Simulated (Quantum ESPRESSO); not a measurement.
# Zone-centre vibrations of Rb₂Te

Rb₂Te (space group Fm3̄m, No. 225), with a = 8.262 Å. The modes were computed with LDA in Quantum ESPRESSO, at the computed lattice constants. Each line is drawn with a width of 4 cm⁻¹, chosen for the plot; the lines are those of transverse modes, and the longitudinal ones of polar modes lie higher.

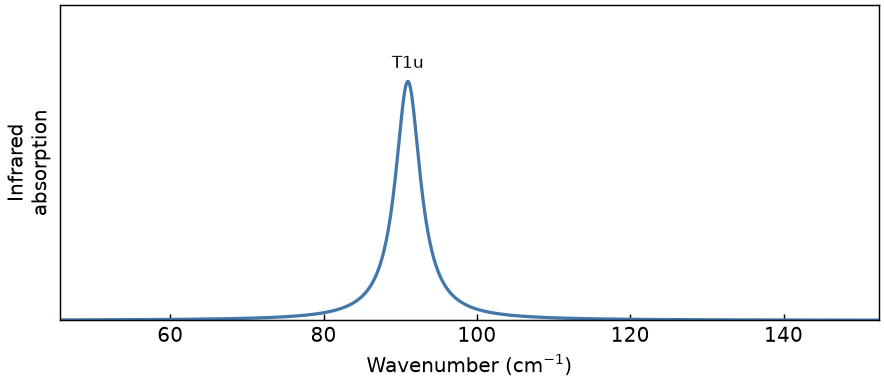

The primitive cell has three atoms, so there are 6 optical modes at the zone centre; they fall on two frequencies. Only the T1u mode at 91.0 cm⁻¹ shows in the infrared spectrum.

| frequency (cm⁻¹) | modes | symmetry | infrared (strongest = 100) |
| --- | --- | --- | --- |
| 76.1 | 3 | T2g | 0 |
| 91.0 | 3 | T1u | 100 |

The run says nothing on whether this crystal structure is the stable one.

Measured cost of this study's runs, whether or not they are used above (LDA, Rb2Te, 3 atoms, k-mesh 6×6×6, cutoff 68 Ry), on shared hosts:

| program | run | hardware | wall time |
| --- | --- | --- | --- |
| Quantum ESPRESSO's pw.x | SCF | 4 MPI ranks of Arm Neoverse V2 | 15 s |
| Quantum ESPRESSO's ph.x | phonons by linear response | 4 MPI ranks of Arm Neoverse V2 | 6.9 min |
| Quantum ESPRESSO's dynmat.x | zone-centre modes, IR and Raman | 1 thread of Arm Neoverse V2 | 0.47 s |

Each time is that of one step. Some steps read the files of earlier runs, which need not all be listed here.

[This study's Quantum ESPRESSO runs used version 7.5.]
